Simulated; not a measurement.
**TiC: a relaxation**

This session takes TiC and sets out to relax the bulk.

The COD entry's cell or inner coordinates are ideal or old and differ from later refinements, so a difference from it is no clean test against experiment.

Program: an electronic-structure code. Level of theory: DFT LDA, scalar-relativistic, plane waves, PAW. These are calculated values, not measurements.

**Experimental background.**

“Reflectance spectral studies of spark plasma sintered tungsten carbide pellet”, 2024, arxiv:2411.15754 reports, for a ceramic of TiC: lattice constant a 4.325 Å.

How close the calculation comes is told below.

## (1) The system as given

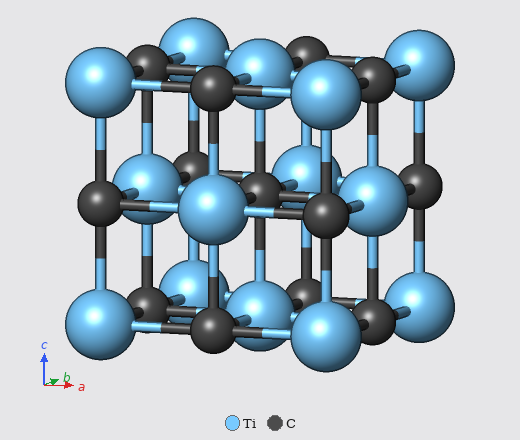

The starting structure, seen slightly off an axis (titanium blue, carbon dark grey). Atoms on the faces are drawn again on the opposite ones. The cell drawn here is the conventional one.

As a file:

```
Ti C
1.0
     0.00000    2.15930    2.15930
     2.15930    0.00000    2.15930
     2.15930    2.15930    0.00000
Ti C
1 1
Direct
  0.00000 0.00000 0.00000
  0.50000 0.50000 0.50000
```

The structure comes from the Crystallography Open Database.

## (2) Probe: one point at the start

The input, input.yaml:

```yaml
crystal:
  lattice:
    - [0.0, 2.1593, 2.1593]
    - [2.1593, 0.0, 2.1593]
    - [2.1593, 2.1593, 0.0]
  atoms:
    - { symbol: Ti, position: [0.0, 0.0, 0.0] }
    - { symbol: C, position: [0.5, 0.5, 0.5] }
basis:
  ecutwfc: 420
kpoints:
  mp_grid: { grid: [8, 8, 8] }
hamiltonian:
  xc: lda
scf:
  occupations: { method: gaussian, width: 0.1 }
output:
  forces: true
  stress: true
  eigenvalues: true
```

On the command line:

```sh
$ dft run input.yaml --threads 1 --pin off --max-ram 2560MiB --backend cpu --events-out ev --progress --plain --runs-dir out
```

The log of the run (excerpt; [...] marks lines left out):

```text
[...]
SCF converged after 6 iterations
Free energy (F): -2695.147819 eV
[...]
E sigma→0 (E₀):  -2695.146901 eV
Entropy (-TS):   -0.001836 eV (-0.918 meV/atom)
Fermi energy:    14.479904 eV
[...]
--- Forces (eV/Å), atoms counted from 1 ---
  atom   1  Ti    -0.00000000     0.00000000    -0.00000000
  atom   2  C      0.00000000    -0.00000000     0.00000000
[...]
--- Stress (GPa, compression-positive) ---
      -10.503340      -0.000000       0.000000
        0.000000     -10.503340       0.000000
       -0.000000      -0.000000     -10.503340
  P = ⅓ Tr σ = -10.5033 GPa (-105.033 kbar)
--- Band table (eV; the first three rows and the last of 29) ---
  k-point 0: bands = ["-41.4100", "-17.7415", "-17.7415", "-17.7415", "2.2629", "15.1705", "15.1705", "15.1705", "16.2318", "16.2318", "16.2318", "16.2732"]
[...]
```

Wall time 0.84 s (1 thread of Intel Xeon at 2.70GHz, shared host); peak memory 0.29 GiB.

Read-out: pressure -10.5 GPa, largest force 0.00 eV/Å, gap on this mesh none (metal). Stress or forces are large, so a loose relaxation on a coarse mesh comes first.

## (3) A loose first relaxation

input.yaml: that of step 2 with these lines changed.

```diff
@@ -20 +20,6 @@
   eigenvalues: true
+relax:
+  adjacent_minimum: "off"
+  f_tol: 0.05
+  max_steps: 80
+  cell: { stress_tol: 0.5 }
```

On the command line:

```sh
$ dft run input.yaml --threads 1 --pin off --max-ram 2560MiB --backend cpu --events-out ev --progress --plain --runs-dir out
```

The log of the run:

```text
Warning: RAYON_NUM_THREADS=1 ignored (pool sized by the plan → 1); use --threads N
Engine: dft, x86_64-unknown-linux-gnu
Pseudopotentials: kind: paw
Pseudopotential: Ti, paw, valence charge 12, recommended cutoff 420 eV (normal), Ti.paw
Pseudopotential: C, paw, valence charge 4, recommended cutoff 420 eV (normal), C.paw
Functional definition: SPW92
  exchange = slater_x
  correlation = pw_c
Crystal: 2 atoms, lattice volume = 20.136 Å³
Basis set: ecut = 420 eV, 411 PW (Γ)
Bands: 12, of which v1, the nominal top of the filled ones, is band 8 counted from 1 (7 counted from 0)
Symmetry: 48 space group operations
Space group: Fm-3m (ITA 225), of the structure as read, at distance tolerance 2.7e-5 Å
k-points: 29 of 512
Non-local potential: Ti, projectors of the file, l = 0: 3, l = 1: 2, l = 2: 3, l = 3: 1
Non-local potential: C, projectors of the file, l = 0: 2, l = 1: 2, l = 2: 1
PAW form: soft (Blöchl's): semilocal exchange-correlation on the pseudo side does not see the compensation charge
PAW frozen core: Ti, regenerated for the run's functional, and the local potential with it (the file was generated under x = pbe(κ = 0.804, μ = 0.2195149727645171), c = pbe(β = 0.06672455060314922))
PAW frozen core: C, regenerated for the run's functional, and the local potential with it (the file was generated under x = pbe(κ = 0.804, μ = 0.2195149727645171), c = pbe(β = 0.06672455060314922))
PAW one-centre angular grid: Ti, 590 points (default); XC on 64 Gauss nodes
PAW one-centre angular grid: C, 110 points (default); XC on 64 Gauss nodes
Initial density: superposition of atomic densities (neutral atoms: chi_scale 0, normalization atom), corrected by the library's trained network
Initial wavefunctions: pseudopotential atomic-orbital guess
Functional: x = slater, c = lda
SCF iter   1: F=—  HF=-2695.152872 eV  |F-HF|=—  |Δ(HF+E_count)|=         —  Δρ=1.01e-2  dr2=2.48e-2  ethr=1.77e-3  ⟨swp⟩=4.4  Hψ=1742  notcnv=0
preconditioner: auto → none  [insulator: Δε(μ)=0.159 eV  Ē_g=7.809 eV  σ=0.100 eV  W_gap=0.52  n_scr=8 (ndim 8)  ℏωp=23.4 eV  f_vac=0.000  D(μ)=0.35/eV (n_scr^D=0)  ε∞_Penn≈10.0]
SCF iter   2: F=—  HF=-2695.148679 eV  |F-HF|=—  |Δ(HF+E_count)|=   4.19e-3  Δρ=4.44e-3  dr2=4.71e-3  ethr=1.55e-4  ⟨swp⟩=1.0  Hψ=580  notcnv=0
SCF iter   3: F=—  HF=-2695.147829 eV  |F-HF|=—  |Δ(HF+E_count)|=   8.51e-4  Δρ=4.58e-4  dr2=2.84e-5  ethr=2.94e-5  ⟨swp⟩=1.9  Hψ=387  notcnv=0  defer=2
SCF iter   4: F=—  HF=-2695.147819 eV  |F-HF|=—  |Δ(HF+E_count)|=   1.02e-5  Δρ=8.16e-5  dr2=7.17e-7  ethr=1.78e-7  ⟨swp⟩=2.4  Hψ=514  notcnv=0  defer=2
iter 5 did not close the SCF: its close was put off for the readings that it lacked (scf_convergence_deferred on its scf_iter line)
SCF iter   5: F=-2695.147819 eV  HF=-2695.147819 eV  |F-HF|=2.28e-9  |Δ(HF+E_count)|=   1.42e-7  Δρ=1.19e-5  dr2=1.34e-8  ethr=4.48e-9  ⟨swp⟩=1.9  Hψ=392  notcnv=0  defer=2
SCF iter   6: F=-2695.147819 eV  HF=-2695.147819 eV  |F-HF|=4.77e-11  |Δ(HF+E_count)|=   3.76e-9  Δρ=6.82e-7  dr2=7.07e-11  ethr=8.38e-11  ⟨swp⟩=2.0  Hψ=1029  notcnv=0
SCF 1 converged in 6 iterations: F = -2695.147819 eV  dr2 = 7.07e-11
relax step   1: F+E_penalty+E_count = -2695.14781875 eV  Δ(F+E_penalty+E_count) = +0.000e0 eV  max|allowed force component| = 1.828e-29 eV/Å  Δτ_max = 0.0000 Å  P = -10.503 GPa  Ω = 20.136 Å³  (6 SCF iters, dr2 threshold 1.00e-7 eV, accepted)
Crystal: 2 atoms, lattice volume = 19.426 Å³
Basis set: ecut = 420 eV, 339 PW (Γ)
Initial density: handed on by an earlier stage of this run
Initial wavefunctions: those handed on with the density
iter 1 solved again at ethr=1.16e-4 eV; its pass at ethr=3.10e-3 eV (dr2=1.86e-2 eV) is discarded
SCF iter   1: F=—  HF=-2695.179459 eV  |F-HF|=—  |Δ(HF+E_count)|=         —  Δρ=8.71e-3  dr2=1.87e-2  ethr=1.16e-4  ⟨swp⟩=1.0  Hψ=2365  notcnv=0
preconditioner: auto → none  [insulator: Δε(μ)=0.216 eV  Ē_g=8.147 eV  σ=0.100 eV  W_gap=0.63  n_scr=8 (ndim 8)  ℏωp=23.8 eV  f_vac=0.000  D(μ)=0.37/eV (n_scr^D=0)  ε∞_Penn≈9.6]
SCF iter   2: F=—  HF=-2695.176332 eV  |F-HF|=—  |Δ(HF+E_count)|=   3.13e-3  Δρ=3.17e-3  dr2=2.59e-3  ethr=1.16e-4  ⟨swp⟩=1.8  Hψ=387  notcnv=0
SCF iter   3: F=—  HF=-2695.175862 eV  |F-HF|=—  |Δ(HF+E_count)|=   4.70e-4  Δρ=2.92e-4  dr2=1.78e-5  ethr=1.62e-5  ⟨swp⟩=2.1  Hψ=394  notcnv=0
SCF iter   4: F=—  HF=-2695.175862 eV  |F-HF|=—  |Δ(HF+E_count)|=   3.06e-7  Δρ=6.82e-5  dr2=3.02e-7  ethr=1.11e-7  ⟨swp⟩=2.1  Hψ=445  notcnv=0
iter 5 did not close the SCF: its close was put off for the readings that it lacked (scf_convergence_deferred on its scf_iter line)
SCF iter   5: F=-2695.175862 eV  HF=-2695.175862 eV  |F-HF|=3.70e-9  |Δ(HF+E_count)|=   9.61e-8  Δρ=5.64e-6  dr2=4.13e-9  ethr=1.89e-9  ⟨swp⟩=2.7  Hψ=527  notcnv=0
SCF iter   6: F=-2695.175862 eV  HF=-2695.175862 eV  |F-HF|=4.86e-10  |Δ(HF+E_count)|=  5.83e-10  Δρ=1.79e-6  dr2=5.25e-10  ethr=2.58e-11  ⟨swp⟩=1.1  Hψ=1045  notcnv=0
SCF 2 converged in 6 iterations: F = -2695.175862 eV  dr2 = 5.25e-10
relax step   2: F+E_penalty+E_count = -2695.17586220 eV  Δ(F+E_penalty+E_count) = -2.804e-2 eV  max|allowed force component| = 3.353e-30 eV/Å  Δτ_max = 0.0000 Å  P = -1.151 GPa  Ω = 19.426 Å³  energy of the carried Pulay correction = +1.602e-3 eV  (6 SCF iters, dr2 threshold 2.00e-7 eV, accepted)
Crystal: 2 atoms, lattice volume = 19.342 Å³
iter 1 solved again at ethr=1.90e-6 eV; its pass at ethr=3.10e-3 eV (dr2=3.04e-4 eV) is discarded
SCF iter   1: F=—  HF=-2695.176392 eV  |F-HF|=—  |Δ(HF+E_count)|=         —  Δρ=1.06e-3  dr2=2.76e-4  ethr=1.90e-6  ⟨swp⟩=1.0  Hψ=2039  notcnv=0
preconditioner: auto → none  [insulator: Δε(μ)=0.180 eV  Ē_g=8.134 eV  σ=0.100 eV  W_gap=0.55  n_scr=8 (ndim 8)  ℏωp=23.9 eV  f_vac=0.000  D(μ)=0.35/eV (n_scr^D=0)  ε∞_Penn≈9.6]
SCF iter   2: F=—  HF=-2695.176346 eV  |F-HF|=—  |Δ(HF+E_count)|=   4.58e-5  Δρ=3.86e-4  dr2=3.81e-5  ethr=1.72e-6  ⟨swp⟩=1.8  Hψ=387  notcnv=0
SCF iter   3: F=—  HF=-2695.176340 eV  |F-HF|=—  |Δ(HF+E_count)|=   6.63e-6  Δρ=3.52e-5  dr2=2.50e-7  ethr=2.38e-7  ⟨swp⟩=2.0  Hψ=389  notcnv=0
iter 4 did not close the SCF: its close was put off for the readings that it lacked (scf_convergence_deferred on its scf_iter line)
SCF iter   4: F=-2695.176340 eV  HF=-2695.176340 eV  |F-HF|=9.47e-10  |Δ(HF+E_count)|=   1.26e-9  Δρ=8.32e-6  dr2=4.67e-9  ethr=1.56e-9  ⟨swp⟩=2.0  Hψ=434  notcnv=0
iter 5 did not close the SCF: its close was put off for the readings that it lacked (scf_convergence_deferred on its scf_iter line)
SCF iter   5: F=-2695.176340 eV  HF=-2695.176340 eV  |F-HF|=2.68e-11  |Δ(HF+E_count)|=   1.59e-9  Δρ=6.16e-7  dr2=4.23e-11  ethr=2.92e-11  ⟨swp⟩=2.5  Hψ=507  notcnv=0
SCF iter   6: F=-2695.176340 eV  HF=-2695.176340 eV  |F-HF|=4.09e-12  |Δ(HF+E_count)|=  3.18e-12  Δρ=1.52e-7  dr2=4.37e-12  ethr=1.00e-12  ⟨swp⟩=1.0  Hψ=873  notcnv=0
SCF 3 converged in 6 iterations: F = -2695.176340 eV  dr2 = 4.37e-12
relax step   3: F+E_penalty+E_count = -2695.17633957 eV  Δ(F+E_penalty+E_count) = -4.774e-4 eV  max|allowed force component| = 2.071e-30 eV/Å  Δτ_max = 0.0000 Å  P = +0.070 GPa  Ω = 19.342 Å³  energy of the carried Pulay correction = +1.795e-3 eV  (6 SCF iters, dr2 threshold 2.00e-7 eV, accepted)
Initial wavefunctions: pseudopotential atomic-orbital guess (no wavefunctions were taken with the density)
iter 1 solved again at ethr=6.85e-9 eV; its pass at ethr=3.10e-3 eV (dr2=1.10e-6 eV) is discarded
SCF iter   1: F=—  HF=-2695.174877 eV  |F-HF|=—  |Δ(HF+E_count)|=         —  Δρ=1.68e-4  dr2=1.11e-6  ethr=6.85e-9  ⟨swp⟩=2.8  Hψ=2665  notcnv=0
preconditioner: auto → none  [insulator: Δε(μ)=0.175 eV  Ē_g=8.128 eV  σ=0.100 eV  W_gap=0.54  n_scr=8 (ndim 8)  ℏωp=23.9 eV  f_vac=0.000  D(μ)=0.34/eV (n_scr^D=0)  ε∞_Penn≈9.6]
SCF iter   2: F=—  HF=-2695.174877 eV  |F-HF|=—  |Δ(HF+E_count)|=   2.53e-7  Δρ=8.09e-5  dr2=1.87e-7  ethr=6.85e-9  ⟨swp⟩=2.0  Hψ=435  notcnv=0
SCF iter   3: F=—  HF=-2695.174877 eV  |F-HF|=—  |Δ(HF+E_count)|=   1.37e-7  Δρ=9.83e-6  dr2=2.84e-9  ethr=1.17e-9  ⟨swp⟩=1.9  Hψ=408  notcnv=0
iter 4 did not close the SCF: its close was put off for the readings that it lacked (scf_convergence_deferred on its scf_iter line)
SCF iter   4: F=-2695.174877 eV  HF=-2695.174877 eV  |F-HF|=1.00e-11  |Δ(HF+E_count)|=   1.93e-9  Δρ=1.34e-6  dr2=8.67e-11  ethr=1.77e-11  ⟨swp⟩=3.0  Hψ=578  notcnv=0
iter 5 did not close the SCF: its close was put off for the readings that it lacked (scf_convergence_deferred on its scf_iter line)
SCF iter   5: F=-2695.174877 eV  HF=-2695.174877 eV  |F-HF|=4.55e-13  |Δ(HF+E_count)|=  3.87e-11  Δρ=8.20e-8  dr2=4.99e-13  ethr=1.00e-12  ⟨swp⟩=1.8  Hψ=385  notcnv=0
SCF iter   6: F=-2695.174877 eV  HF=-2695.174877 eV  |F-HF|=4.55e-13  |Δ(HF+E_count)|=  4.55e-13  Δρ=5.15e-9  dr2=3.62e-15  ethr=1.00e-12  ⟨swp⟩=1.1  Hψ=814  notcnv=0
SCF 4 converged in 6 iterations: F = -2695.174877 eV  dr2 = 3.62e-15
relax step   4: F+E_penalty+E_count = -2695.17487712 eV  Δ(F+E_penalty+E_count) = +1.462e-3 eV  max|allowed force component| = 3.221e-30 eV/Å  Δτ_max = 0.0000 Å  P = -0.051 GPa  Ω = 19.342 Å³  stress off target by 5.06e-2 GPa  SCF on the basis re-selected at this cell (its energy is not comparable with the rows above)  (6 SCF iters)
basis re-selected at this cell: Δ(F+E_penalty+E_count) = +1.462e-3 eV, ΔP = -0.120 GPa vs the last step (what re-selecting the basis moved, of the pressure what is left beyond the Pulay correction that the steps carried, after the strain that the cell walked since its last selection, with what the two solves' SCF thresholds leave and, on support functions, any second-order correction that the steps lacked; it is no measure of the basis error at this ecutwfc). This SCF's stress stands 5.06e-2 GPa from its target on what of the cell is left free (relax.cell.stress_tol is 5.00e-1 GPa) and its largest allowed force component is 3.22e-30 eV/Å (relax.f_tol is 5.00e-2 eV/Å): within both
SCF converged after 6 iterations
Free energy (F): -2695.174877 eV
Harris-Foulkes:  -2695.174877 eV  (|F-HF|=4.55e-13)
Internal energy: -2695.173154 eV  (E = F + TS)
E sigma→0 (E₀):  -2695.174016 eV
Entropy (-TS):   -0.001723 eV (-0.861 meV/atom)
Fermi energy:    15.186006 eV
--- Per-component energies (eV) ---
  E_band       = -98.764744
  E_kinetic    = 364.962350
  E_local      = -750.693666  (includes V_loc(G=0)·N_el)
  E_nonlocal   = 37.157476
  E_hartree    = 305.851516
  E_xc         = -147.108596
  E_vxc        = -184.545283  (∫ρ·V_xc dr)
  E_paw        = -1089.462222  (= ΣΔE_a)
  E_vpaw       = -177.348755  (= ΣTr[D̂ρ^β])
  E_aug_tail   = 0.000102  (compensation charges beyond the density's cutoff)
  E_ewald      = -1416.268896
  E_core_change = 0.388783  (= ΣΔE_core)
  E_smearing   = -0.001723  (= −TS)
  E_closure    = -0.000000  (closes the sum)
  Σ components = -2695.174877   (vs F -2695.174877, Δ=0.00e0)
--- Forces (eV/Å), atoms counted from 1 ---
  atom   1  Ti    -0.00000000     0.00000000     0.00000000
  atom   2  C      0.00000000    -0.00000000     0.00000000
  max |Σ_I F_I| component: 5.13e-30 eV/Å
--- Stress (GPa, compression-positive) ---
       -0.050566      -0.000000      -0.000000
       -0.000000      -0.050566      -0.000000
       -0.000000      -0.000000      -0.050566
  P = ⅓ Tr σ = -0.0506 GPa (-0.506 kbar)
--- Band table (eV; the first three rows and the last of 29) ---
  k-point 0: bands = ["-40.5904", "-16.8989", "-16.8989", "-16.8989", "2.7875", "15.8881", "15.8881", "15.8881", "16.9901", "16.9901", "16.9901", "17.0647"]
  k-point 1: bands = ["-40.5764", "-16.9929", "-16.9075", "-16.9075", "3.1624", "14.5506", "14.9200", "14.9200", "16.3516", "16.3516", "17.5935", "19.2138"]
  k-point 2: bands = ["-40.5424", "-17.2144", "-16.9279", "-16.9279", "4.1905", "12.4226", "13.4401", "13.4401", "17.0564", "17.0564", "18.2272", "21.4149"]
  k-point 28: bands = ["-40.4618", "-17.2744", "-17.2744", "-17.1162", "5.7864", "12.0283", "12.0283", "12.4260", "18.1662", "18.1662", "18.9682", "20.8118"]
--- Relaxed structure (3 steps of the walk, 3 accepted, 1 SCFs on fresh bases) ---
  F+E_penalty+E_count = -2695.17487712 eV   max|allowed force component| = 3.221e-30 eV/Å   (the final SCF, on the basis selected at the relaxed cell)
  cell:  # Å, volume = 19.3419 Å³
    - [-2.5795320916533916e-34, 2.1305402941843963, 2.1305402941843963]
    - [2.1305402941843963, -9.713052937707218e-34, 2.1305402941843963]
    - [2.1305402941843963, 2.1305402941843963, -6.623983642764265e-34]
  atoms:
    - { symbol: Ti, position: [5.946155218164121e-35, -5.946155218164121e-35, -5.946155218164146e-35] }
    - { symbol: C, position: [0.5, 0.5, 0.5] }
```

Wall time 3.7 s (1 thread of Intel Xeon at 2.70GHz, shared host); peak memory 0.3 GiB.

The steps of the relaxation:

| step | E - E(step 1) (eV/cell) | largest force component (eV/Å) | pressure (GPa) | volume (Å³) |
| --- | --- | --- | --- | --- |
| 1 | 0.0000 | 0.0000 | -10.50 | 20.14 |
| 2 | -0.0280 | 0.0000 | -1.15 | 19.43 |
| 3 | -0.0285 | 0.0000 | 0.07 | 19.34 |
| 4 | -0.0271 | 0.0000 | -0.05 | 19.34 |

Step 1 is the start. Step 4 repeats the geometry before it on a plane-wave basis chosen anew for that cell, so its energy need not be comparable with the rows above.

Lengths and angles in the start's conventional setting:

|  | before | after | change |
| --- | --- | --- | --- |
| a (Å) | 4.319 | 4.261 | -1.3 % |
| b (Å) | 4.319 | 4.261 | -1.3 % |
| c (Å) | 4.319 | 4.261 | -1.3 % |
| volume (Å³/atom) | 10.07 | 9.67 | -3.9 % |
| shortest distance (Å) | 2.159 | 2.131 | -1.3 % |
| space group (0.01 Å) | Fm-3m | Fm-3m | same |

The run keeps the 48 symmetry operations of the start, so it could not have lowered the symmetry.

## (4) The relaxation

The input, input.yaml:

```yaml
crystal:
  lattice:
    - [0.0, 2.1305402942, 2.1305402942]
    - [2.1305402942, 0.0, 2.1305402942]
    - [2.1305402942, 2.1305402942, 0.0]
  atoms:
    - { symbol: Ti, position: [0.0, 0.0, 0.0] }
    - { symbol: C, position: [0.5, 0.5, 0.5] }
basis:
  ecutwfc: 420
kpoints:
  mp_grid: { grid: [16, 16, 16] }
hamiltonian:
  xc: lda
scf:
  occupations: { method: gaussian, width: 0.1 }
output:
  forces: true
  stress: true
  eigenvalues: true
relax:
  adjacent_minimum: "off"
  f_tol: 0.005
  max_steps: 80
  cell: { stress_tol: 0.05 }
```

On the command line:

```sh
$ dft run input.yaml --threads 1 --pin off --max-ram 2560MiB --backend cpu --events-out ev --progress --plain --runs-dir out
```

The log of the run (excerpt; [...] marks lines left out):

```text
Warning: RAYON_NUM_THREADS=1 ignored (pool sized by the plan → 1); use --threads N
[...]
[... 4 set-up lines as earlier in the session ...]
[...]
Crystal: 2 atoms, lattice volume = 19.342 Å³
Basis set: ecut = 420 eV, 339 PW (Γ)
Bands: 12, of which v1, the nominal top of the filled ones, is band 8 counted from 1 (7 counted from 0)
[... 2 set-up lines as earlier in the session ...]
k-points: 145 of 4096
[...]
SCF iter   1: F=—  HF=-2695.182013 eV  |F-HF|=—  |Δ(HF+E_count)|=         —  Δρ=1.03e-2  dr2=2.46e-2  ethr=1.77e-3  ⟨swp⟩=4.4  Hψ=8754  notcnv=0
[...]
--- Stress (GPa, compression-positive) ---
       -0.009945      -0.000000      -0.000000
       -0.000000      -0.009945      -0.000000
       -0.000000      -0.000000      -0.009945
  P = ⅓ Tr σ = -0.0099 GPa (-0.099 kbar)
--- Band table (eV; the first three rows and the last of 145) ---
  k-point 0: bands = ["-40.5856", "-16.8941", "-16.8941", "-16.8941", "2.7880", "15.8922", "15.8922", "15.8922", "16.9900", "16.9900", "16.9900", "17.0687"]
[...]
--- Relaxed structure (2 steps of the walk, 2 accepted, 1 SCFs on fresh bases) ---
  F+E_penalty+E_count = -2695.17682185 eV   max|allowed force component| = 1.808e-30 eV/Å   (the final SCF, on the basis selected at the relaxed cell)
  cell:  # Å, volume = 19.3384 Å³
    - [2.5476860164477963e-35, 2.130411405553978, 2.130411405553978]
    - [2.130411405553978, 7.643058049343385e-35, 2.130411405553978]
    - [2.130411405553978, 2.130411405553978, 2.547686016447795e-34]
  atoms:
    - { symbol: Ti, position: [3.3104119758420496e-38, -3.3104119758420496e-38, -6.988647504555439e-38] }
    - { symbol: C, position: [0.5, 0.5, 0.5] }
```

Run time: 7.3 s. Hardware: 1 thread of Intel Xeon at 2.70GHz, shared host; peak memory 0.36 GiB.

Relaxation path:

| step | energy from step 1 (eV/cell) | largest force component (eV/Å) | pressure (GPa) | volume (Å³) |
| --- | --- | --- | --- | --- |
| 1 | 0.0000 | 0.0000 | -0.06 | 19.34 |
| 2 | 0.0000 | 0.0000 | -0.01 | 19.34 |
| 3 | 0.0000 | 0.0000 | -0.01 | 19.34 |

Step 1 is the start. Step 3 repeats the geometry before it on a plane-wave basis chosen anew for that cell, so its energy need not be comparable with the rows above.

Lengths and angles in the start's conventional setting:

|  | before | after | change |
| --- | --- | --- | --- |
| a (Å) | 4.261 | 4.261 | 0.0 % |
| b (Å) | 4.261 | 4.261 | 0.0 % |
| c (Å) | 4.261 | 4.261 | 0.0 % |
| volume (Å³/atom) | 9.67 | 9.67 | 0.0 % |
| shortest distance (Å) | 2.131 | 2.130 | 0.0 % |
| space group (0.01 Å) | Fm-3m | Fm-3m | same |

Forces and stress were held to the start's 48 operations: a distortion of lower symmetry was not tested.

## (5) Outcome

| quantity | value |
| --- | --- |
| bulk: relaxed cell (conventional) | a = 4.261 Å, b = 4.261 Å, c = 4.261 Å, α = 90.00°, β = 90.00°, γ = 90.00° |
| bulk: space group (0.01 Å) | Fm-3m (No. 225) |
| bulk: volume | 9.67 Å³/atom |
| bulk: formation energy (elements from runs with the same settings, not shown) | -0.95 eV/atom |

In words: The bulk's relaxed volume is 4.0 % smaller than at the start. LDA usually gives cells that are too small. Against the measured lattice constant a of TiC, 4.325 Å (ceramic; “Reflectance spectral studies of spark plasma sintered tungsten carbide pellet”, 2024, arxiv:2411.15754), the calculated 4.261 Å is off by -1.5 %. That is the cell relaxed with LDA, without thermal expansion or zero-point motion.
